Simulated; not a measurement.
# TiSe₂: zone-centre modes as displacements

TiSe₂ (space group P3̄m1, No. 164); a = 3.480 Å and c = 5.872 Å. Drawn are two of the zone-centre modes. The arrows give direction and relative size of each atom's displacement. Modes computed with PBE+D3(BJ) by linear response (a plane-wave cutoff of 420 eV and 18 × 18 × 8 k-points), at the computed lattice constants.

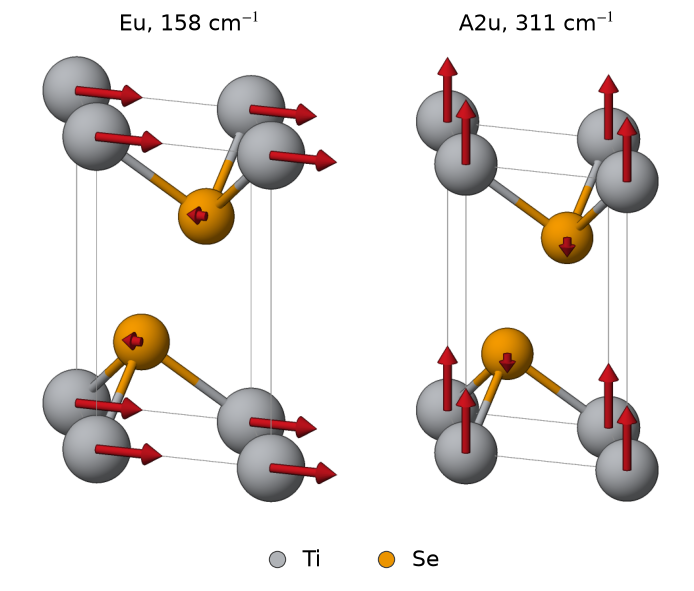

- The Eu mode at 158 cm⁻¹ is twofold, so the motion can also point elsewhere; in it Ti has 77 % of the kinetic energy.
- The A2u mode at 311 cm⁻¹: Ti has 77 % of the kinetic energy.

Below a transition temperature real TiSe₂ is distorted by a charge-density wave; this is the undistorted cell.

Cost of the run (DFPT phonons, PBE+D3(BJ), TiSe2, 3 atoms, k-mesh 18×18×8, cutoff 420 eV): 1.9 min of wall time on 4 threads of Arm Neoverse V2, shared host.
